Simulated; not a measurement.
# The self-interstitial O_i (8-fold void) in SiO2 (P3_121) at charge −1, part 2 of 2

One charge state (−1) of a self-interstitial in SiO2 (P3_121), run in a cell of 72 host atoms with 1 O put in.

Plane-wave PAW DFT, r2SCAN; relaxation and single points of a defect supercell at fixed charge in a uniform background.

So far: The structure; Relaxing the atoms, r2SCAN.

## 2. Relaxing the atoms, r2SCAN (continued)

Level of this step: plane-wave PAW DFT, r2SCAN; relaxation of all atoms of a defect supercell at fixed charge in a uniform background; PAW set soft_1.

The steps of the relaxation:

| step | energy less that of the first step (eV) | largest force component (eV/Å) |
| --- | --- | --- |
| 1 | 0.0000 | 5.4934 |
| 2 | -3.1366 | 4.2490 |
| 3 | -5.5077 | 1.1485 |
| 4 | -5.8683 | 0.4981 |
| 5 | -5.9648 | 0.7952 |
| 6 | -6.0669 | 0.7686 |
| 7 | -6.0317 | 1.9867 |
| 8 | -6.1994 | 0.4664 |
| 9 | -6.2571 | 0.4512 |
| 10 | -6.3250 | 0.3643 |
| 11 | -6.3090 | 1.2526 |
| 12 | -6.3708 | 0.3152 |
| 13 | -6.4023 | 0.2305 |
| 14 | -6.4385 | 0.3175 |
| 15 | -6.4862 | 0.3794 |
| 16 | -6.5360 | 0.1837 |
| 17 | -6.5762 | 0.1070 |
| 18 | -6.6051 | 0.0637 |
| 19 | -6.6195 | 0.0979 |
| 20 | -6.6251 | 0.0696 |
| 21 | -6.6259 | 0.0363 |
| 22 | -6.6260 | 0.0051 |

Relaxation steps 7, 11 were tried and not accepted.

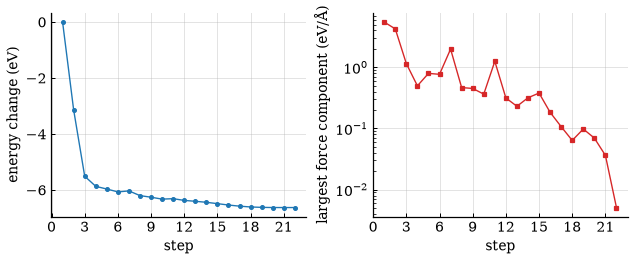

Energy and largest force along the relaxation.

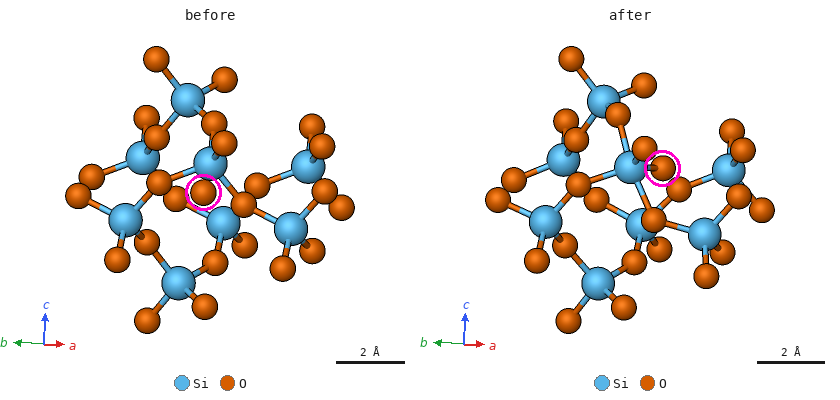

Before and after: the atoms that start within 5 Å of the centre. O73, which moves most, is ringed if it is among them.

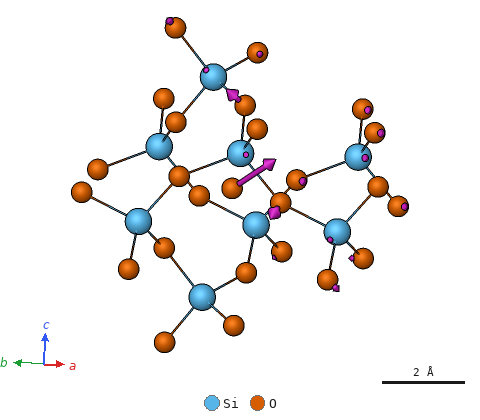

Displacements in the relaxation from the typed sites near the centre, scaled, the mean shift taken out; the longest in the cell stands for 1.70 Å.

The atoms that moved most (Å, from the sites as typed, ahead of the random displacement, the mean shift of all atoms taken out):

| atom | dx | dy | dz | length |
| --- | --- | --- | --- | --- |
| O73 | 0.017 | -1.453 | 0.891 | 1.704 |
| O59 | -0.556 | -0.133 | -0.394 | 0.695 |
| O44 | -0.556 | 0.173 | 0.371 | 0.691 |
| O45 | 0.071 | 0.237 | 0.157 | 0.293 |
| O67 | 0.069 | -0.198 | -0.182 | 0.277 |
| O40 | 0.000 | 0.256 | 0.096 | 0.274 |
| O7 | 0.251 | 0.020 | -0.025 | 0.253 |
| O24 | 0.250 | 0.017 | -0.004 | 0.251 |

The largest force component ends at 0.0051 eV/Å, within the tolerance of 0.02 eV/Å. The energy fell by 6.63 eV, counted from the randomly displaced start.

Neighbours of O73 at the end:

| atom | distance (Å) |
| --- | --- |
| Si39 | 1.652 |
| O44 | 2.222 |
| O59 | 2.226 |
| O7 | 2.787 |
| O24 | 2.791 |
| Si2 | 2.798 |
| Si55 | 2.806 |
| O43 | 2.960 |
| O60 | 2.964 |

Among the atoms that came to bonding distance: Si39–O73 1.65 Å (from 2.47).

## 3. Levels and charges at this geometry

Defect states can disperse in a cell of this size, so the energy is taken again at a 2×2×2 shifted mesh, on the relaxed structure. This run also reports how far each state near the gap is spread, and the spin density at the nuclei.

The sampling is now a 2×2×2 shifted mesh.

The input, qm1_M1.point/input.yaml:

```yaml
crystal:
  checkpoint: "../qm1_M1.relax.run"
  host: checkpoint
total_charge: -1
basis:
  ecutwfc: 500
  xc_grid: 2
hamiltonian:
  xc: r2scan
  pseudopotentials: { kind: paw, paw: { folder: soft_1 } }
kpoints:
  mp_grid: { grid: [2, 2, 2], shift: [0.5, 0.5, 0.5] }
magnetization:
  spin_polarized: true
  initial_magnetization: 1
  spin_locking: { lock_magnetization: hard }
scf:
  occupations: { method: fermi_dirac, width: 0.01 }
  max_iter: 60
output:
  forces: true
  eigenvalues: true
  charged_corrections:
    epsilon: [2.49, 2.49, 2.52]
    static_epsilon: [4.64, 4.64, 4.86]
    defect_position: [1.0, 0.173454, 0.083333]
  eigenstates: { localisation: true }
  populations: true
  efg: {}
  band_densities: [{ bands: [v1, v1] }, { bands: [c1, c1] }]
  write_density: true
  write_potential: true
  volumetric_format: npy
  elf: true
checkpoint:
  read: "../qm1_M1.relax.run"
  write: "../qm1_M1.point.run"
  compress: false
  write_wavefunctions: false
  write_every: 100000
```

Started as:

```console
$ dft run input.yaml --threads 8 --pin off --max-ram 22609MiB --backend cpu --events-out ev --progress --plain --runs-dir out
```

Numbers of over 12 decimals in the logs are rounded to 6 here.

What it wrote:

```text
[...]
crystal.checkpoint: the structure is that of <dir>, a `relax` run, at its step 22: its result, under r2scan at a charge of -1 e; 73 atoms read, 0 with a starting moment; crystal.structure_sha256 for this input is
[...]
Crystal: 73 atoms, lattice volume = 908.797 Å³
Basis set: ecut = 500 eV, 23025 PW (Γ), exchange–correlation on 144×144×160 points (8 copies of the dense FFT grid, shifted against one another)
Bands: 269, of which v1, the nominal top of the filled ones, is band 196 counted from 1 (195 counted from 0)
Symmetry: 1 space group operations
[...]
k-points: 4 of 8 (time reversal used)
[...]
Stability of the state it starts from, as read at its close in the collinear treatment: not read, because the mixer in use, unlike msr1, does not test its closes by its own steps (another_mixer); its run was given moments
Starting moments: Σ|m| = 1 μB on 73 of 73 sites; this step starts from the density that it was given
[...]
SCF iter   5: F=-43281.268138 eV  HF=-43281.268138 eV  |F-HF|=8.05e-9  |Δ(HF+E_count)|=   3.49e-8  Δρ=1.15e-6 (↑1.13e-6 ↓1.15e-6)  dr2=4.11e-8  dr2_τ=3.34e-10  dr2_m=8.13e-11  M=1.000 μB ∫|m|=1.154 μB  ethr=2.56e-11  ⟨swp⟩=13.0  Hψ=14301  notcnv=0
SCF 1 converged in 5 iterations: F = -43281.268138 eV  dr2 = 4.11e-8
[...]
this state was not tested for a lower state beside it, because the mixer in use, unlike msr1, does not test its closes by its own steps (another_mixer; see scf.mixing.algorithm and scf.lower_state_search)
SCF converged after 5 iterations
Magnetization: 1.0000 μB (196.0000 up, 195.0000 down)
Absolute magnetization: 1.1542 μB (∫|ρ↑−ρ↓|, with the PAW one-centre terms)
[...]
Per-site moments (μB) at R_I (Å): [(4.223309336589077e-6, 0.661047), (-0.000851406, 0.657847), (-9.663603223719047e-6, 0.660933), [... 70 left out ...]
Free energy (F): -43281.268138 eV
[...]
Internal energy: -43281.268138 eV  (E = F + TS)
E sigma→0 (E₀):  -43281.268138 eV
Fermi energy:    4.647470 (↑ 6.166909, ↓ 4.630803) eV
[...]
--- Forces (eV/Å), atoms counted from 1 ---
  atom   1  Si    -0.00085285    -0.00226496     0.00097593
  atom   2  Si    -0.00251525    -0.00542594    -0.00206477
  [... 2 atoms left out ...]
  atom   5  O     -0.00098888    -0.00031023     0.00075834
  atom   6  O      0.00151911     0.00587172    -0.00608601
  atom   7  O     -0.00267012     0.00170844    -0.00436219
  [... 5 atoms left out ...]
  atom  13  O      0.00067261    -0.00097937     0.00189308
  [... 25 atoms left out ...]
  atom  39  Si     0.00025071    -0.00538361    -0.00425092
  [... 3 atoms left out ...]
  atom  43  O     -0.00262751     0.00114777    -0.00329879
  [... 10 atoms left out ...]
  atom  54  O      0.00019691    -0.00058963    -0.00039285
  [... 4 atoms left out ...]
  atom  59  O     -0.00061621    -0.00208250    -0.00411213
  [... 13 atoms left out ...]
  atom  73  O      0.00181581    -0.00203343    -0.00016850
  max |Σ_I F_I| component: 9.23e-4 eV/Å
--- PAW observables at the nuclei: V_zz in 10²¹ V/m², potentials from the cell's mean, atoms counted from 1 ---
  atom   1  Si V_zz =    +1.235897   η = 0.6094   by run symmetry: allowed
            electrostatic potential = -1354.082121 V   contact ρ = 12845.088484 e/Å³   contact ρ_s (e/Å³): all electrons +0.000154, valence +0.000154
  [... 6 lines on atoms farther from the defect left out ...]
  atom   5  O  V_zz =    +9.234604   η = 0.2037   by run symmetry: allowed
[...]
atom   6  O  V_zz =    +9.458202   η = 0.1499   by run symmetry: allowed
[...]
atom   7  O  V_zz =    +9.773040   η = 0.1321   by run symmetry: allowed
[...]
atom  13  O  V_zz =    +9.373268   η = 0.1687   by run symmetry: allowed
[...]
atom  39  Si V_zz =    -2.713260   η = 0.1459   by run symmetry: allowed
[...]
atom  43  O  V_zz =    +9.319307   η = 0.3762   by run symmetry: allowed
[...]
atom  54  O  V_zz =    +9.125402   η = 0.2657   by run symmetry: allowed
[...]
atom  59  O  V_zz =    +6.630618   η = 0.5919   by run symmetry: allowed
[...]
atom  73  O  V_zz =   +18.872388   η = 0.2585   by run symmetry: allowed
[...]
F Makov-Payne    = n/a  (the rows are of the electrons' constant alone; dft place-levels tells what screens the charge)
[...]
--- Band table (eV; the first three rows and the last of 8) ---
[...]
[... further k-points left out ...]
--- Löwdin populations: 73 sites ---
  site symbol       q [e]    m [muB]
     0     Si      2.2004    -0.0002
     1     Si      2.2339    -0.0097
  [... 2 atoms left out ...]
     4      O      6.7970    -0.0000
     5      O      6.7924    -0.0007
     6      O      6.7867     0.0000
  [... 5 atoms left out ...]
    12      O      6.7930     0.0000
  [... 25 atoms left out ...]
    38     Si      2.2755    -0.0314
  [... 3 atoms left out ...]
    42      O      6.7983    -0.0017
  [... 10 atoms left out ...]
    53      O      6.7959    -0.0001
  [... 4 atoms left out ...]
    58      O      6.7694     0.1148
  [... 13 atoms left out ...]
    72      O      6.5300     0.8275
  spilling = 0.013573 (of n_electrons = 391.000000)
--- Band densities, each state counted as filled ---
  window                                       electrons  max residual (eV)  cut levels
  bands: [v1, v1]                    1.000000 + 1.000000             2.6e-4           0
  bands: [c1, c1]                    1.000000 + 1.000000             1.0e-4           0
```

The job ended after 2.3 min (8 threads of Arm Neoverse V2, shared host; peak memory 10 GiB).

In the SCF lines HF is the Harris–Foulkes energy and dr2 the Hartree energy of the density residual, in eV; the loop may stop once dr2 is under the threshold and the program's other checks hold. Hψ counts applications of the Hamiltonian.

Under r2SCAN at a 2×2×2 shifted mesh the largest force component on this structure is 0.02 eV/Å.

From eigenstates.tsv, first k-point; energies on the run's zero. The participation number counts the atoms that a state is spread over, of 73; bands count from 0.

| spin | band | energy (eV) | occupation | participation | largest share on | share |
| --- | --- | --- | --- | --- | --- | --- |
| down | 189 | 2.018 | 1.00 | 38.6 | O61 | 0.05 |
| down | 190 | 2.057 | 1.00 | 38.8 | O43 | 0.05 |
| down | 191 | 2.440 | 1.00 | 8.0 | O60 | 0.24 |
| down | 192 | 2.487 | 1.00 | 6.8 | O44 | 0.22 |
| down | 193 | 3.107 | 1.00 | 4.6 | O73 | 0.31 |
| down | 194 | 3.174 | 1.00 | 1.8 | O73 | 0.73 |
| down | 195 | 6.088 | 0.00 | 1.9 | O73 | 0.71 |
| down | 196 | 9.553 | 0.00 | 64.8 | O32 | 0.02 |
| down | 197 | 10.203 | 0.00 | 48.8 | O17 | 0.04 |
| down | 198 | 10.330 | 0.00 | 47.2 | O53 | 0.04 |
| down | 199 | 10.532 | 0.00 | 54.7 | O14 | 0.03 |
| up | 190 | 2.044 | 1.00 | 39.9 | O7 | 0.05 |
| up | 191 | 2.332 | 1.00 | 9.5 | O60 | 0.23 |
| up | 192 | 2.433 | 1.00 | 7.4 | O43 | 0.21 |
| up | 193 | 2.654 | 1.00 | 5.1 | O73 | 0.26 |
| up | 194 | 2.723 | 1.00 | 2.2 | O73 | 0.65 |
| up | 195 | 3.206 | 1.00 | 3.7 | O73 | 0.37 |
| up | 196 | 9.543 | 0.00 | 65.0 | O32 | 0.02 |
| up | 197 | 10.200 | 0.00 | 48.8 | O17 | 0.04 |
| up | 198 | 10.324 | 0.00 | 47.2 | O53 | 0.04 |
| up | 199 | 10.524 | 0.00 | 55.2 | O4 | 0.03 |
| up | 200 | 10.934 | 0.00 | 50.5 | O42 | 0.03 |

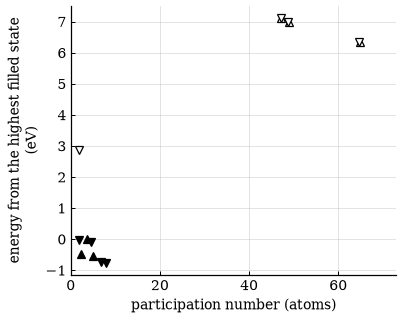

States next to the filling edge at the first k-point: energy against spread. Filled marks are occupied, open marks empty; triangles up and down are the spins.

Under r2SCAN at the first k-point of a 2×2×2 shifted mesh, the highest filled state is spin up, spread over 4 of 73 atoms, and the lowest empty one, 2.88 eV above it, is spin down, spread over 2 of 73 atoms.

Löwdin populations of the atoms near the centre, and their excess over far atoms of the same element, which can also hold differences between inequivalent host sites (the log counts sites from 0):

| atom | distance from the centre (Å) | electrons | excess |
| --- | --- | --- | --- |
| O73 | 1.70 | 6.530 | -0.266 |
| O6 | 2.28 | 6.792 | -0.003 |
| O54 | 2.33 | 6.796 | 0.000 |
| O13 | 2.33 | 6.793 | -0.002 |
| Si39 | 2.37 | 2.275 | 0.070 |
| Si1 | 2.49 | 2.200 | -0.005 |
| O7 | 2.50 | 6.787 | -0.009 |
| O43 | 2.66 | 6.798 | 0.003 |

The largest moments in the atoms' spheres: O73 0.62, O44 0.10, O59 0.10, Si39 -0.01, O45 0.00, O67 0.00 μB.

Isotropic hyperfine couplings from the contact spin densities (Fermi contact term with core polarisation, no dipolar part), the largest:

| atom | isotope | distance from the centre (Å) | contact spin density (e/Å³) | A (MHz) |
| --- | --- | --- | --- | --- |
| O73 | 17O | 1.70 | 0.693 | -62.3 |
| Si39 | 29Si | 2.37 | -0.328 | 43.2 |
| O44 | 17O | 2.89 | 0.185 | -16.7 |
| O59 | 17O | 2.70 | 0.181 | -16.3 |
| Si2 | 29Si | 2.88 | -0.0525 | 6.9 |
| Si55 | 29Si | 3.64 | -0.0512 | 6.7 |
| O4 | 17O | 3.49 | -0.0230 | 2.1 |
| O72 | 17O | 3.60 | -0.0225 | 2.0 |
| O40 | 17O | 5.13 | 0.0160 | -1.4 |
| O36 | 17O | 5.37 | 0.0156 | -1.4 |

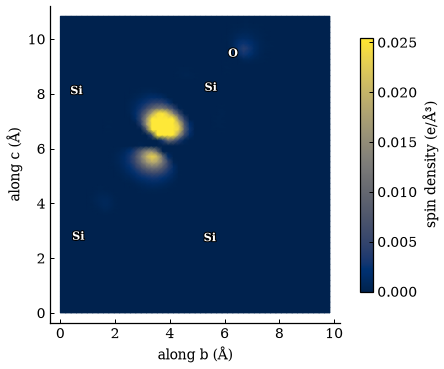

Spin density in the bc plane at fractional x = 0.000, through the centre, with atoms of Si and O within 0.45 Å of it.

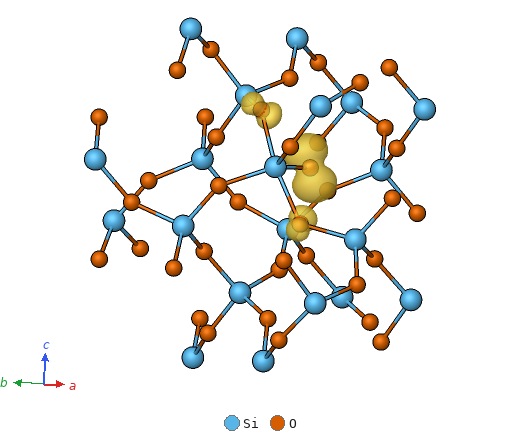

Surface of spin density = 0.091 e/Å³, which holds about 70 % of the integral of its size. Atoms within 5.5 Å of the centre are drawn.

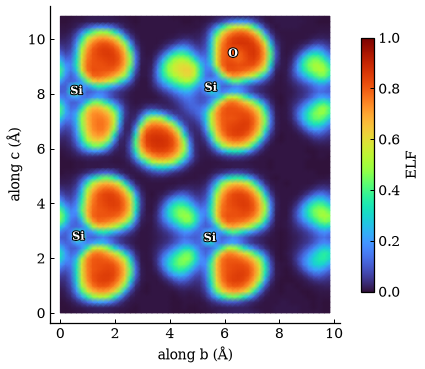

ELF in the bc plane at fractional x = 0.000, through the centre, with atoms of Si and O within 0.45 Å of it. It is the smooth field of the valence electrons, not physical close to the nuclei.

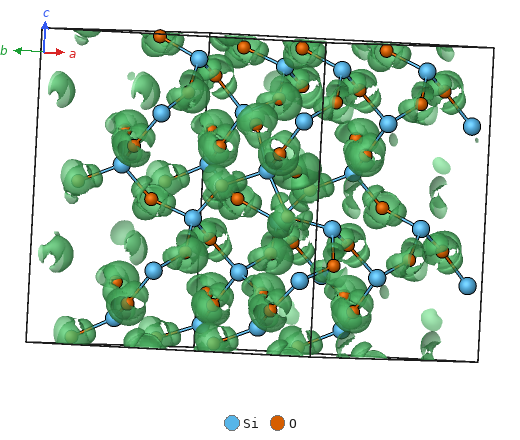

Surface of ELF = 0.82.

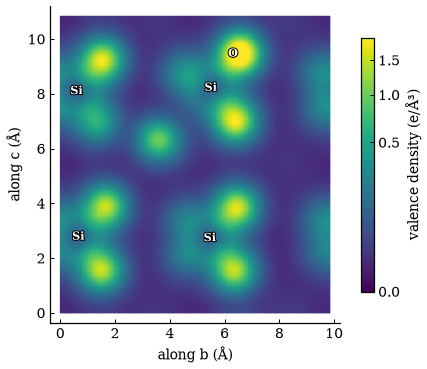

Valence density in the bc plane at fractional x = 0.000, through the centre, with atoms of Si and O within 0.45 Å of it. It is the smooth field of the valence electrons, not physical close to the nuclei. The colour scale is stretched toward low values.

## 4. What came out

```json
{"charge": "−1", "total moment": "1.00 μB, locked in the input", "energy gained in the first finished relaxation of this state as set up": "6.63 eV, from the start as set up", "largest displacement from the places given at the start": "1.70 Å", "neighbours of O73": "Si 1.65, O 2.22, O 2.23, O 2.79, O 2.79, Si 2.80, Si 2.81 Å", "highest filled state at the first k-point": "spin up, spread over 4 of 73 atoms", "lowest empty state at the first k-point": "2.88 eV above it, spin down, spread over 2 of 73 atoms", "largest moment in an atom's sphere": "0.62 μB on O73", "largest contact hyperfine coupling": "-62 MHz (17O, O73)"}
```

**Reading.** At charge −1 the cell relaxes by 6.63 eV from its start (a figure that depends in part on that start) in its first finished relaxation; after the last one (r2SCAN) atoms stand up to 1.70 Å from the places given at the start; at the first k-point the highest filled state is spread over 4 of 73 atoms and the lowest empty one lies 2.88 eV above it. The energy fell by 6.626 eV from the randomly displaced start; against the sites as typed, O73 ends farthest off, by 1.70 Å, once the mean shift is taken out. O73 ends 1.70 Å from where it was put, so the defect's name tells the start alone. Keep in mind: r2SCAN makes the gap too small and tends to spread out bound carriers.

[Logs are printed without paths, hosts, clocks, repeated set-up lines and the standing remarks that a program may print on its own settings, such as how far it seeks lower states.]

[Hosts, paths, dates, database ids (printed as entryN), source tags and the programs' standing remarks are cut or masked in the printed files.]

[A defect's name tells the site on which it was built; relaxed atoms can leave that site.]

[For some hosts the program warned that the k-mesh of the response run may be too coarse for force constants and the static dielectric constant; such warnings are not shown here.]
